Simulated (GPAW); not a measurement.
TaS2 (R-3m), S K edge of atom 2, with 3 Ta at 2.45 Å (pyramidal, site symmetry 3m). Method: GPAW, LDA, excited-electron core hole (neutral cell), 12-atom cell with 6.6 Å between holes, 6×6×6 k points, dipole transitions, Gaussian full width 0.9 eV up to 4 eV, rising linearly to 3.5 eV at 25 eV, without spin-orbit coupling.

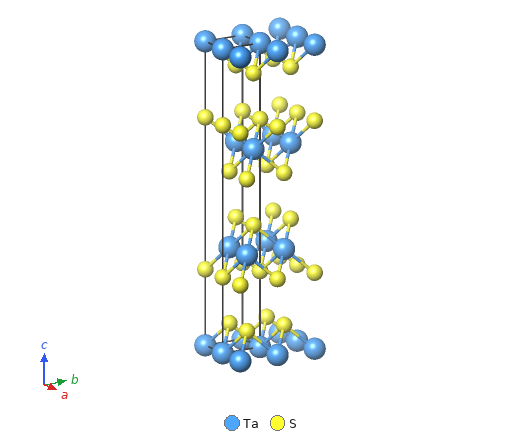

The structure (tantalum blue, sulfur yellow). Bonds to atoms that aren't drawn are left out. 2×2×1 conventional cells are drawn. Some periodic images of atoms are drawn too.

```xyz
3
Lattice="1.6600 0.9584 6.0967 -1.6600 0.9584 6.0967 0.0000 -1.9168 6.0967" Properties=species:S:1:pos:R:3 pbc="T T T"
Ta    0.0000    0.0000    0.0000
S     0.0000    0.0000   13.7175
S     0.0000    0.0000    4.5725
```

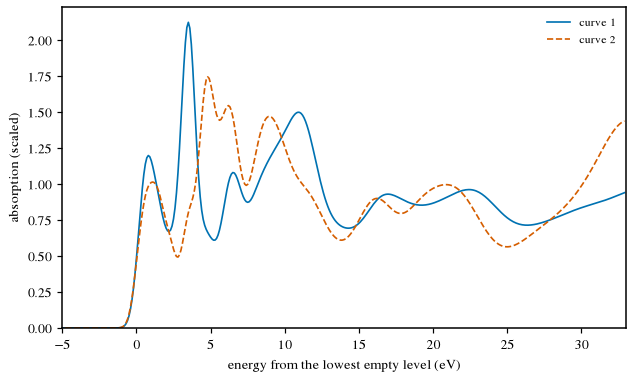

Energy from the lowest empty level; a common scale on which the isotropic spectrum has a mean of 1 over the first 20 eV.

The database entry behind the starting cell has ideal inner coordinates that were not refined, so it need not match the best structure at ambient conditions.

Q: The curves are for the electric vector along different Cartesian axes of the cell as given, averaged over the symmetry-equivalent atoms. Which is which?

Curve 1: along x (⊥ c) (the other in-plane axis gives the same curve within 3 %), main maxima 0.8 eV (1.20), 3.5 eV (2.12) and 10.9 eV (1.50). Curve 2: along z (c), main maxima 1.1 eV (1.01), 4.8 eV (1.75), 6.2 eV (1.55) and 9.0 eV (1.47). A K edge sees empty p states; the first features are S p mixed into the empty d states of the Ta neighbours, and the broad ones above probably into the cations' higher empty bands. Each direction probes the empty orbitals that point along it. The primitive cell holds an odd number of electrons, so a spin-paired run has to come out metallic; that is right for a metal, but some such compounds are magnetic or distorted insulators. The structure is a published determination, not relaxed.

Run times and hardware (GPAW, LDA, TaS2, cutoff 430 eV), all on 4 MPI ranks of Arm Neoverse V2, shared host:

| run | atoms | k-mesh | spectrum's k-mesh | empty bands | core hole | wall time |
| --- | --- | --- | --- | --- | --- | --- |
| SCF | 3 | 9×9×9 | – | – | – | 39 s |
| core-level spectrum | 12 | 5×5×5 | 6×6×6 | 161 | XCH | 11 min |

[Banner, clock and machine lines of the logs are left out without a mark of their own.]

[Logs are printed without paths, hosts, clocks, repeated set-up lines and the standing remarks that a program may print on its own settings, such as how far it seeks lower states.]

[Hosts, paths, dates, database ids (printed as entryN), source tags and the programs' standing remarks are cut or masked in the printed files.]

[Lists of maxima count a maximum above −3 eV only where it reaches 4 % of the highest in the window and stands out from its surroundings by 2 % of it (1.5 % where it reaches 55 %); shoulders and weaker maxima are passed over, and of the rest the first, up to two pre-edge ones and the few strongest are named.]
